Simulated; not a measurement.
## InMo$_{17}$S$_{36}$: single-point calculation (part 1 of 2)

The run: single-point calculation of InMo$_{17}$S$_{36}$ (defect cell, 54 atoms in the cell). Method and program: DFT PBE, scalar-relativistic, plane waves, PAW, spin-polarised.

The structure derives from a Materials Project entry.

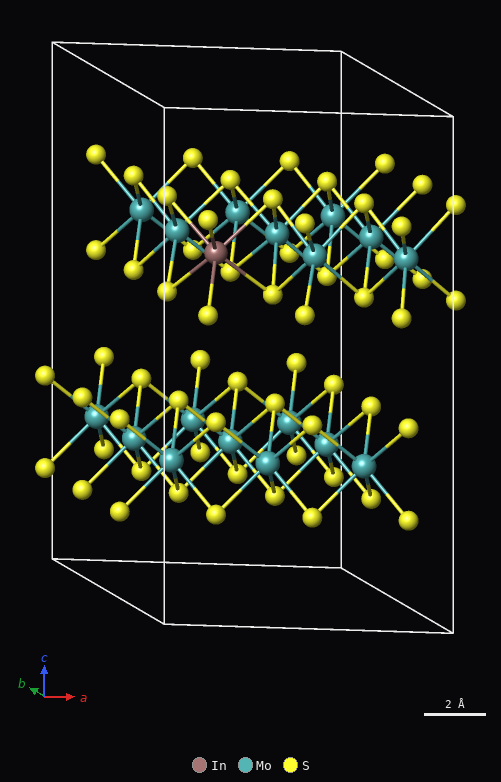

Fig. 1: The input geometry (ball-and-stick view of the cell of the calculation, with the vacuum cut short, seen slightly off an axis; bonded neighbours outside the cell are drawn too). An atom can appear more than once, as a periodic image. Near neighbours in the periodic cell (some may lie outside the picture): In has 6 S at 2.58 to 2.59 Å; Mo has 6 S at 2.38 to 2.43 Å; S has 1 In at 2.58 to 2.59 Å and 2 Mo at 2.43 Å; S has 3 Mo at 2.38 to 2.42 Å.

Input file:
```yaml
crystal:
  lattice:
    - [9.553624, 0.0, 0.0]
    - [-4.776812, 8.273681, 0.0]
    - [0.0, 0.0, 21.670535]
  atoms:
    - { symbol: In, position: [0.2223353556, 0.1114033511, 0.1684656306], spin: 0.2 }
    - { symbol: Mo, position: [0.219700896, 0.4520659064, 0.1684265669], spin: 0.06 }
    - { symbol: Mo, position: [0.2196179592, 0.768199275, 0.1683630581], spin: 0.06 }
    - { symbol: Mo, position: [0.5656179998, 0.1142037932, 0.1685183999], spin: 0.06 }
    - { symbol: Mo, position: [0.56559768, 0.452031112, 0.1685383768], spin: 0.06 }
    - { symbol: Mo, position: [0.5556916954, 0.778156501, 0.1684049813] }
    - { symbol: Mo, position: [0.8817797066, 0.1141779059, 0.1683463257], spin: 0.06 }
    - { symbol: Mo, position: [0.8890124196, 0.4448463181, 0.1684404727] }
    - { symbol: Mo, position: [0.8818115977, 0.7681796644, 0.1683318192], spin: 0.06 }
    - { symbol: Mo, position: [0.111220183, 0.2224309848, 0.8319307949] }
    - { symbol: Mo, position: [0.1112320116, 0.5557716611, 0.8319070634] }
    - { symbol: Mo, position: [0.1112230291, 0.8891046849, 0.8319318413] }
    - { symbol: Mo, position: [0.444551035, 0.2224297126, 0.8319289625] }
    - { symbol: Mo, position: [0.4445508144, 0.555762099, 0.831901159] }
    - { symbol: Mo, position: [0.4445544387, 0.8891054529, 0.8319015486] }
    - { symbol: Mo, position: [0.7778811519, 0.2224203944, 0.8319066223] }
    - { symbol: Mo, position: [0.7778823962, 0.5557718216, 0.8319061624] }
    - { symbol: Mo, position: [0.7778923616, 0.8891059158, 0.8319021888] }
    - { symbol: S, position: [0.1003435342, 0.2334947384, 0.2429042594], spin: 0.2 }
    - { symbol: S, position: [0.1092509917, 0.5549967412, 0.2420074874] }
    - { symbol: S, position: [0.1003641293, 0.8674877387, 0.2428856131], spin: 0.2 }
    - { symbol: S, position: [0.4665962823, 0.2335930082, 0.2430909919], spin: 0.2 }
    - { symbol: S, position: [0.4440438915, 0.5549587739, 0.240197172] }
    - { symbol: S, position: [0.4439573744, 0.8897051719, 0.2401500958] }
    - { symbol: S, position: [0.7790847242, 0.2246065054, 0.242028734] }
    - { symbol: S, position: [0.7791276411, 0.5551107828, 0.2420432507] }
    - { symbol: S, position: [0.7791064082, 0.8898108362, 0.2400679554] }
    - { symbol: S, position: [0.2223343211, 0.1113254556, 0.9040589756] }
    - { symbol: S, position: [0.2223516413, 0.4446795776, 0.9040309645] }
    - { symbol: S, position: [0.2223548585, 0.7779850657, 0.9040306507] }
    - { symbol: S, position: [0.5556720971, 0.1113050537, 0.9040305094] }
    - { symbol: S, position: [0.5556694776, 0.4446774052, 0.9040287349] }
    - { symbol: S, position: [0.5556648111, 0.7779898636, 0.9040195572] }
    - { symbol: S, position: [0.8889730018, 0.1113051826, 0.9040315851] }
    - { symbol: S, position: [0.8889980923, 0.4446544367, 0.9040199013] }
    - { symbol: S, position: [0.8889713066, 0.7779837493, 0.9040309446] }
    - { symbol: S, position: [0.1003504963, 0.2334985607, 0.0938696939], spin: 0.2 }
    - { symbol: S, position: [0.1091748327, 0.5548272727, 0.0948155663] }
    - { symbol: S, position: [0.1002874013, 0.867341259, 0.0937903061], spin: 0.2 }
    - { symbol: S, position: [0.4661323723, 0.2333777799, 0.0940318937], spin: 0.2 }
    - { symbol: S, position: [0.4440656759, 0.5547523008, 0.0967385703] }
    - { symbol: S, position: [0.4440523215, 0.8898828699, 0.0967110498] }
    - { symbol: S, position: [0.7787359413, 0.2246351289, 0.0948386621] }
    - { symbol: S, position: [0.7786962546, 0.5546638621, 0.0948360156] }
    - { symbol: S, position: [0.7789402147, 0.8897360608, 0.0966264631] }
    - { symbol: S, position: [0.2223285661, 0.111320598, 0.7598169236] }
    - { symbol: S, position: [0.2223173283, 0.4446293665, 0.7597968842] }
    - { symbol: S, position: [0.2223202276, 0.7780021576, 0.7597981573] }
    - { symbol: S, position: [0.5556556295, 0.1113339602, 0.7597957485] }
    - { symbol: S, position: [0.5556524947, 0.4446306914, 0.7597956936] }
    - { symbol: S, position: [0.5556665007, 0.7779914103, 0.7597871584] }
    - { symbol: S, position: [0.8890222697, 0.1113351256, 0.7597967216] }
    - { symbol: S, position: [0.8889992608, 0.4446533665, 0.7597942539] }
    - { symbol: S, position: [0.8890239976, 0.7780043889, 0.7597980631] }
magnetization:
  spin_polarized: true
basis:
  ecutwfc: 420
  fft_grid_basis: typed
kpoints:
  mp_grid: { grid: [3, 3, 1] }
hamiltonian:
  xc: pbe
  pseudopotentials: { kind: paw }
scf:
  occupations: { method: gaussian, width: 0.05 }
output:
  forces: true
  stress: false
  eigenvalues: true
  bader: true
  write_density: true
  volumetric_format: npy
  populations: true
```

Machine: 8 threads of Arm Neoverse V1, 24 GiB of memory available, shared host.

Launched with:
```bash
dft run input.yaml --threads 8 --pin off --max-ram 16384MiB --backend cpu --events-out ev --progress --plain --runs-dir out
```

The program's output:
```
Engine: dft, aarch64-unknown-linux-gnu
Pseudopotentials: kind: paw
Pseudopotential: In, paw, valence charge 13, recommended cutoff 420 eV (normal), In.paw
Pseudopotential: Mo, paw, valence charge 14, recommended cutoff 420 eV (normal), Mo.paw
Pseudopotential: S, paw, valence charge 6, recommended cutoff 420 eV (normal), S.paw
Functional definition: PBE
  parameter kappa = 0.804
  parameter beta = 0.06672455060314922
  exchange = pbe_x(kappa = kappa, mu = beta*pi^2/3)
  correlation = pbe_c(beta = beta)
Crystal: 54 atoms, lattice volume = 1712.918 Å³
Basis set: ecut = 420 eV, 33385 PW (Γ), exchange–correlation on 128×128×300 points (8 copies of the dense FFT grid, shifted against one another)
Bands: 289, of which v1, the nominal top of the filled ones, is band 234 counted from 1 (233 counted from 0)
Symmetry: 1 space group operations
Space group: P1 (ITA 1), of the structure as read, at distance tolerance 1.2e-4 Å
Magnetic group: BNS 1.1 (UNI 1), of the structure as read, at distance tolerance 1.2e-4 Å
k-points: 5 of 9 (time reversal used)
Non-local potential: In, projectors of the file, l = 0: 2, l = 1: 2, l = 2: 2, l = 3: 2
Non-local potential: Mo, projectors of the file, l = 0: 3, l = 1: 2, l = 2: 2, l = 3: 1
Non-local potential: S, projectors of the file, l = 0: 2, l = 1: 2, l = 2: 2
PAW form: soft (Blöchl's): semilocal exchange-correlation on the pseudo side does not see the compensation charge
PAW one-centre angular grid: In, 590 points (default); XC on 64 Gauss nodes
PAW one-centre angular grid: Mo, 590 points (default); XC on 64 Gauss nodes
PAW one-centre angular grid: S, 110 points (default); XC on 64 Gauss nodes
Starting moments: Σ|m| = 1.76 μB on 13 of 54 sites
Initial wavefunctions: pseudopotential atomic-orbital guess
Functional: x = pbe(κ = 0.804, μ = 0.2195149727645171), c = pbe(β = 0.06672455060314922)
SCF iter   1: F=—  HF=-122386.543534 eV  |F-HF|=—  |Δ(HF+E_count)|=         —  Δρ=3.13e-2 (↑3.11e-2 ↓3.13e-2)  dr2=1.01e2  dr2_m=3.79e-2  M=0.481 μB ∫|m|=0.523 μB  β_m=0.30  ethr=3.10e-3  ⟨swp⟩=7.2  Hψ=12856  notcnv=0
Mixer restart at iter 1: flushing history
preconditioner: auto → LDOS  [metal: Δε(μ)=0.041 eV  Ē_g=8.626 eV  σ=0.050 eV  W_gap=0.42  n_scr=332 (ndim 8)  ℏωp=16.3 eV  f_vac=0.395  D(μ)=14.73/eV (n_scr^D=50)]
spin=Collinear: LDOS preconditioning applied to the charge; magnetization (m = ρ↑ − ρ↓) channel mixes plain (no charge-response kernel on spin).
SCF iter   2: F=—  HF=-122372.139462 eV  |F-HF|=—  |Δ(HF+E_count)|=    1.44e1  Δρ=1.73e-2 (↑1.73e-2 ↓1.72e-2)  dr2=5.90e1  dr2_m=2.64e-2  M=0.086 μB ∫|m|=0.188 μB  β_m=0.27  ethr=3.10e-3  ⟨swp⟩=4.1  Hψ=6314  notcnv=0  defer=472
preconditioner: auto → Resta (q_TF=auto, 2.197 Å⁻¹)  ε∞=5.3  [insulator: Δε(μ)=0.125 eV  Ē_g=7.867 eV  σ=0.050 eV  W_gap=0.82  n_scr=332 (ndim 8)  ℏωp=16.3 eV  f_vac=0.401  D(μ)=24.38/eV (n_scr^D=124)  ε∞_Penn≈5.3  vacuum switching on, ρ_ref=4.5e-3 e/Å³]
spin=Collinear: Resta preconditioning applied to the charge; magnetization (m = ρ↑ − ρ↓) channel mixes plain (no charge-response kernel on spin).
SCF iter   3: F=—  HF=-122368.340086 eV  |F-HF|=—  |Δ(HF+E_count)|=    3.80e0  Δρ=1.10e-2 (↑1.07e-2 ↓1.10e-2)  dr2=9.01e0  dr2_m=1.47e-2  M=0.478 μB ∫|m|=0.518 μB  β_m=0.39  ethr=3.10e-3  ⟨swp⟩=3.0  Hψ=4624  notcnv=0  defer=410
SCF iter   4: F=—  HF=-122367.262013 eV  |F-HF|=—  |Δ(HF+E_count)|=    1.08e0  Δρ=5.39e-3 (↑5.20e-3 ↓5.39e-3)  dr2=2.69e0  dr2_m=3.52e-3  M=0.503 μB ∫|m|=0.539 μB  β_m=0.43  ethr=1.93e-3  ⟨swp⟩=2.5  Hψ=4543  notcnv=0  defer=462
SCF iter   5: F=—  HF=-122367.158559 eV  |F-HF|=—  |Δ(HF+E_count)|=   1.03e-1  Δρ=2.34e-3 (↑2.25e-3 ↓2.34e-3)  dr2=5.12e-1  dr2_m=1.14e-3  M=0.597 μB ∫|m|=0.639 μB  β_m=0.48  ethr=5.75e-4  ⟨swp⟩=2.5  Hψ=4061  notcnv=0  defer=462
SCF iter   6: F=—  HF=-122367.111486 eV  |F-HF|=—  |Δ(HF+E_count)|=   4.71e-2  Δρ=8.46e-4 (↑8.30e-4 ↓8.46e-4)  dr2=8.47e-2  dr2_m=4.70e-4  M=0.653 μB ∫|m|=0.707 μB  β_m=0.56  ethr=1.10e-4  ⟨swp⟩=2.0  Hψ=4283  notcnv=0  defer=462
SCF iter   7: F=—  HF=-122367.107901 eV  |F-HF|=—  |Δ(HF+E_count)|=   3.58e-3  Δρ=3.89e-4 (↑3.89e-4 ↓3.76e-4)  dr2=2.33e-2  dr2_m=2.74e-4  M=0.697 μB ∫|m|=0.760 μB  β_m=0.64  ethr=1.81e-5  ⟨swp⟩=2.0  Hψ=4492  notcnv=0  defer=462
SCF iter   8: F=—  HF=-122367.112341 eV  |F-HF|=—  |Δ(HF+E_count)|=   4.44e-3  Δρ=1.98e-4 (↑1.98e-4 ↓1.98e-4)  dr2=6.59e-3  dr2_m=6.75e-5  M=0.725 μB ∫|m|=0.798 μB  β_m=0.77  ethr=4.98e-6  ⟨swp⟩=2.0  Hψ=3912  notcnv=0  defer=462
SCF iter   9: F=—  HF=-122367.113859 eV  |F-HF|=—  |Δ(HF+E_count)|=   1.52e-3  Δρ=2.45e-4 (↑2.45e-4 ↓2.44e-4)  dr2=1.29e-2  dr2_m=9.93e-6  M=0.737 μB ∫|m|=0.816 μB  β_m=0.59  ethr=1.41e-6  ⟨swp⟩=2.5  Hψ=5228  notcnv=0  defer=465
SCF iter  10: F=—  HF=-122367.112673 eV  |F-HF|=—  |Δ(HF+E_count)|=   1.19e-3  Δρ=6.97e-5 (↑6.97e-5 ↓6.96e-5)  dr2=8.80e-4  dr2_m=2.41e-6  M=0.740 μB ∫|m|=0.821 μB  β_m=0.57  ethr=1.41e-6  ⟨swp⟩=2.0  Hψ=4539  notcnv=0  defer=466
SCF iter  11: F=—  HF=-122367.112633 eV  |F-HF|=—  |Δ(HF+E_count)|=   4.00e-5  Δρ=2.68e-5 (↑2.68e-5 ↓2.66e-5)  dr2=1.03e-4  dr2_m=2.54e-7  M=0.742 μB ∫|m|=0.825 μB  β_m=0.79  ethr=1.88e-7  ⟨swp⟩=2.0  Hψ=3854  notcnv=0  defer=471
SCF iter  12: F=—  HF=-122367.112689 eV  |F-HF|=—  |Δ(HF+E_count)|=   5.57e-5  Δρ=1.75e-5 (↑1.75e-5 ↓1.75e-5)  dr2=7.14e-5  dr2_m=1.05e-8  M=0.743 μB ∫|m|=0.827 μB  β_m=0.73  ethr=2.22e-8  ⟨swp⟩=2.0  Hψ=4396  notcnv=0  defer=471
SCF iter  13: F=—  HF=-122367.112692 eV  |F-HF|=—  |Δ(HF+E_count)|=   3.63e-6  Δρ=1.38e-5 (↑1.38e-5 ↓1.33e-5)  dr2=3.87e-5  dr2_m=6.57e-9  M=0.743 μB ∫|m|=0.827 μB  β_m=0.63  ethr=1.53e-8  ⟨swp⟩=2.0  Hψ=4054  notcnv=0  defer=471
SCF iter  14: F=—  HF=-122367.112688 eV  |F-HF|=—  |Δ(HF+E_count)|=   3.74e-6  Δρ=4.64e-6 (↑4.64e-6 ↓4.59e-6)  dr2=5.08e-6  dr2_m=3.80e-9  M=0.743 μB ∫|m|=0.827 μB  β_m=0.64  ethr=8.28e-9  ⟨swp⟩=2.0  Hψ=3654  notcnv=0  defer=471
SCF iter  15: F=—  HF=-122367.112689 eV  |F-HF|=—  |Δ(HF+E_count)|=   1.40e-7  Δρ=4.64e-6 (↑4.54e-6 ↓4.64e-6)  dr2=4.10e-6  dr2_m=1.65e-9  M=0.743 μB ∫|m|=0.827 μB  β_m=0.56  ethr=1.09e-9  ⟨swp⟩=2.0  Hψ=4309  notcnv=0  defer=471
SCF iter  16: F=—  HF=-122367.112688 eV  |F-HF|=—  |Δ(HF+E_count)|=   1.21e-7  Δρ=1.69e-6 (↑1.64e-6 ↓1.69e-6)  dr2=8.30e-7  dr2_m=1.44e-9  M=0.743 μB ∫|m|=0.827 μB  β_m=0.59  ethr=8.77e-10  ⟨swp⟩=2.0  Hψ=3568  notcnv=0  defer=471
SCF iter  17: F=—  HF=-122367.112688 eV  |F-HF|=—  |Δ(HF+E_count)|=   1.58e-8  Δρ=8.46e-7 (↑8.38e-7 ↓8.46e-7)  dr2=1.62e-7  dr2_m=2.57e-10  M=0.743 μB ∫|m|=0.827 μB  β_m=0.60  ethr=1.78e-10  ⟨swp⟩=2.0  Hψ=4127  notcnv=0  defer=471
SCF iter  18: F=-122367.112688 eV  HF=-122367.112688 eV  |F-HF|=7.04e-8  |Δ(HF+E_count)|=   2.23e-8  Δρ=6.71e-7 (↑6.71e-7 ↓6.52e-7)  dr2=8.44e-8  dr2_m=3.56e-11  M=0.743 μB ∫|m|=0.827 μB  ethr=2.14e-11  ⟨swp⟩=11.8  Hψ=15307  notcnv=0
SCF 1 converged in 18 iterations: F = -122367.112688 eV  dr2 = 8.44e-8
  greatest PAW one-centre occupation: 0.998 electrons in one spin orbital (limit 2), on the Mo atom at site 2 (counted from 0), in its partial waves of l = 0
```

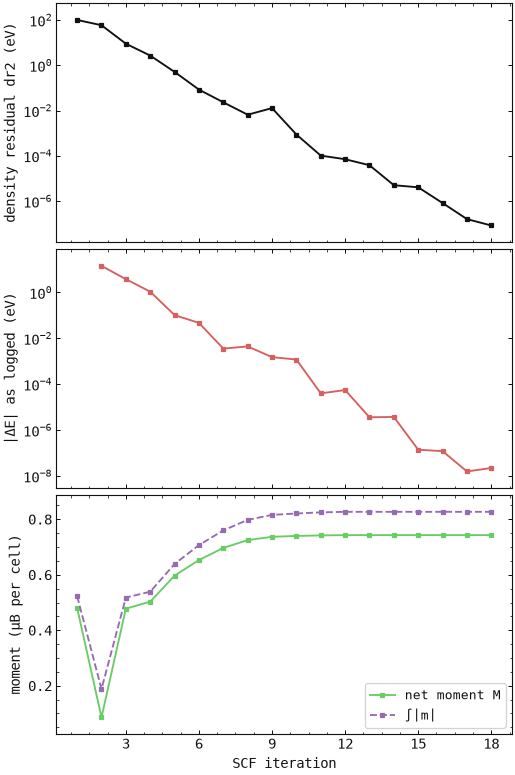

Fig. 2: Convergence of the self-consistent field: density residual dr2, size of the energy change and magnetic moment against the SCF iteration. The residual falls almost steadily, with no more than small rises. The net moment goes from 0.5 to 0.7 μB per cell.

```
SCF converged after 18 iterations
Magnetization: 0.7429 μB (233.8714 up, 233.1286 down)
Absolute magnetization: 0.8274 μB (∫|ρ↑−ρ↓|, with the PAW one-centre terms)
Spin contamination: 0.0027 ħ² per cell (⟨S²⟩ above its minimum at these occupations)
Per-site moments (μB) at R_I (Å): [(0.003032917715793167, 1.065378013984969), (0.06387055471642969, 0.9813750342692398), (0.06469348753228339, 0.9812010939841247), (0.06438090975939871, 0.9812134145109586), (0.06385034236815311, 0.9813419165805828), (0.013450385713491013, 0.9958653595871244), (0.06428673807390137, 0.9812864399061411), (-0.0003731006858523943, 0.9986740019639179), (0.06456451745796024, 0.9812492608054615), (9.817942256677134e-6, 0.9953551969018054), (3.5901037749870937e-6, 0.995358658070074), (9.421008036773687e-6, 0.9953548305736639), (9.448680672514946e-6, 0.9953506315501741), (6.069901475331958e-6, 0.9953397522004123), (5.862150388878693e-6, 0.9953356287125431), (3.4731205215279663e-6, 0.9953538607009021), (3.985795270176388e-6, 0.9953595004785462), (5.449362348983834e-6, 0.9953355290577343), (0.011858737155945149, 1.000636075326252), (-0.0010870236450132545, 0.9813535080522062), (0.011824049053111938, 1.0008156404709565), (0.011821807269246106, 1.0007664171064126), (0.004972339258172565, 0.9960499803629269), (0.004911658791363912, 0.9960015771102928), (-0.0010698918466227553, 0.9812134145109586), (-0.001085565333577465, 0.9813419165805828), (0.004893462314188192, 0.9958730472959484), (4.2262456304250894e-6, 0.9954390199497319), (1.3429367172632826e-5, 0.9953552720417724), (1.3674047485707095e-5, 0.9953548305736639), (1.394110200455253e-5, 0.9953557792523199), (1.3476622438374615e-5, 0.9953506315501741), (-3.846774969479657e-6, 0.9953996880278504), (1.3906611918389764e-5, 0.9953551969018054), (3.8980078479724345e-7, 0.9953904472030944), (1.3688109402984539e-5, 0.9953572439684444), (0.011839370846044067, 1.0006231100012823), (-0.0010952781376512017, 0.9812010939841247), (0.011736023566807172, 1.0007739372089859), (0.0119173633699134, 1.000878372675564), (0.004954952684068895, 0.9958653595871244), (0.00490858900110642, 0.9959231378729596), (-0.001095623507698996, 0.9812864399061411), (-0.0011058204010217303, 0.9812492608054615), (0.004943577020429512, 0.9961038280407264), (-2.1393029203393976e-6, 0.9953556587297624), (4.698697466880102e-6, 0.9953397522004123), (4.703206175125288e-6, 0.9953365229354326), (4.713434538972322e-6, 0.9953356287125431), (4.7218680158712e-6, 0.9953456083466421), (-1.2810298884730763e-6, 0.9953791115375098), (4.6886182958325464e-6, 0.9953355290577343), (4.883404098859764e-7, 0.9953852617398422), (4.699475508637667e-6, 0.9953380483546597)]
Free energy (F): -122367.112688 eV
Harris-Foulkes:  -122367.112688 eV  (|F-HF|=7.04e-8)
Internal energy: -122367.104788 eV  (E = F + TS)
E sigma→0 (E₀):  -122367.108738 eV
Entropy (-TS):   -0.007900 eV (-0.146 meV/atom)
Fermi energy:    3.539455 eV
--- Per-component energies (eV) ---
  E_band       = -5920.857284
  E_kinetic    = 11599.498221
  E_local      = -181268.914389  (includes V_loc(G=0)·N_el)
  E_nonlocal   = 3813.030312
  E_hartree    = 85005.098857
  E_xc         = -6837.473898
  E_vxc        = -7150.070238  (∫ρ·V_xc dr)
  E_paw        = -80184.497751  (= ΣΔE_a)
  E_vpaw       = -2924.614254  (= ΣTr[D̂ρ^β])
  E_aug_tail   = 0.000761  (compensation charges beyond the density's cutoff)
  E_ewald      = 45506.153099
  E_smearing   = -0.007900  (= −TS)
  E_closure    = -0.000000  (closes the sum)
  Σ components = -122367.112688   (vs F -122367.112688, Δ=0.00e0)
--- Forces (eV/Å), atoms counted from 1 ---
  atom   1  In    -0.00180014     0.00213253     0.00380949
  atom   2  Mo    -0.00948436    -0.00692876    -0.00102576
  atom   3  Mo    -0.00384091     0.00179372     0.00523621
  atom   4  Mo    -0.00528402     0.00303239    -0.00772304
  atom   5  Mo     0.00590557    -0.00251182    -0.00611468
  atom   6  Mo     0.00211284    -0.00223797     0.00070108
  atom   7  Mo     0.00618387     0.00781482     0.00551790
  atom   8  Mo     0.00521363    -0.00860081     0.00011692
  atom   9  Mo     0.00284194     0.00025340     0.00445773
  atom  10  Mo     0.00053478    -0.00002523    -0.00034984
  atom  11  Mo     0.00036776     0.00025162    -0.00017950
  atom  12  Mo    -0.00006447     0.00025724    -0.00051050
  atom  13  Mo    -0.00052346     0.00004021    -0.00033473
  atom  14  Mo     0.00014208    -0.00028939    -0.00008851
  atom  15  Mo    -0.00033487    -0.00017194     0.00001814
  atom  16  Mo    -0.00001454     0.00004708    -0.00019651
  atom  17  Mo    -0.00046049     0.00026235    -0.00021304
  atom  18  Mo     0.00036872    -0.00024269    -0.00001031
  atom  19  S      0.00064318    -0.00241107     0.00773010
  atom  20  S      0.00081547    -0.00295166     0.00088960
  atom  21  S     -0.00040985    -0.00105077     0.00593727
  atom  22  S     -0.00833261    -0.00465857     0.00122394
  atom  23  S      0.00038262    -0.00612148     0.00071485
  atom  24  S     -0.00353747     0.00303169     0.00290183
  atom  25  S     -0.00232093     0.00325346     0.00161569
  atom  26  S     -0.00207889    -0.00373815     0.00005122
  atom  27  S      0.00120431     0.00348145     0.00426678
  atom  28  S     -0.00000458    -0.00011474    -0.00138035
  atom  29  S      0.00001167    -0.00016316    -0.00143421
  atom  30  S     -0.00031960     0.00009551    -0.00126229
  atom  31  S     -0.00032836    -0.00001083    -0.00137022
  atom  32  S     -0.00005332    -0.00008950    -0.00122689
  atom  33  S      0.00000003    -0.00008644    -0.00149069
  atom  34  S      0.00033480    -0.00000507    -0.00137989
  atom  35  S     -0.00006664     0.00008348    -0.00138314
  atom  36  S      0.00034110     0.00007042    -0.00138940
  atom  37  S      0.00513681    -0.00205638    -0.00419461
  atom  38  S     -0.00094153    -0.00096986    -0.00167377
  atom  39  S     -0.00032473     0.00743162     0.00076136
  atom  40  S      0.00273802     0.00148733    -0.00877914
  atom  41  S     -0.00092184    -0.00343125    -0.00322739
  atom  42  S     -0.00277925     0.00411590    -0.00258030
  atom  43  S      0.00449128     0.00135451    -0.00057515
  atom  44  S      0.00112584     0.00364165    -0.00095175
  atom  45  S      0.00329933     0.00481708    -0.00034507
  atom  46  S      0.00008256    -0.00000643     0.00030915
  atom  47  S      0.00003723     0.00013079     0.00066602
  atom  48  S     -0.00003261    -0.00002407     0.00053087
  atom  49  S     -0.00011985    -0.00000523     0.00065267
  atom  50  S      0.00006640     0.00012850     0.00079526
  atom  51  S     -0.00000021    -0.00010483     0.00069176
  atom  52  S      0.00005110    -0.00003799     0.00062874
```

Cost: the run behind this (54 atoms in its input) took 6.5 min of wall time on 8 threads of Arm Neoverse V1. The machine was shared, and the program was a development build.
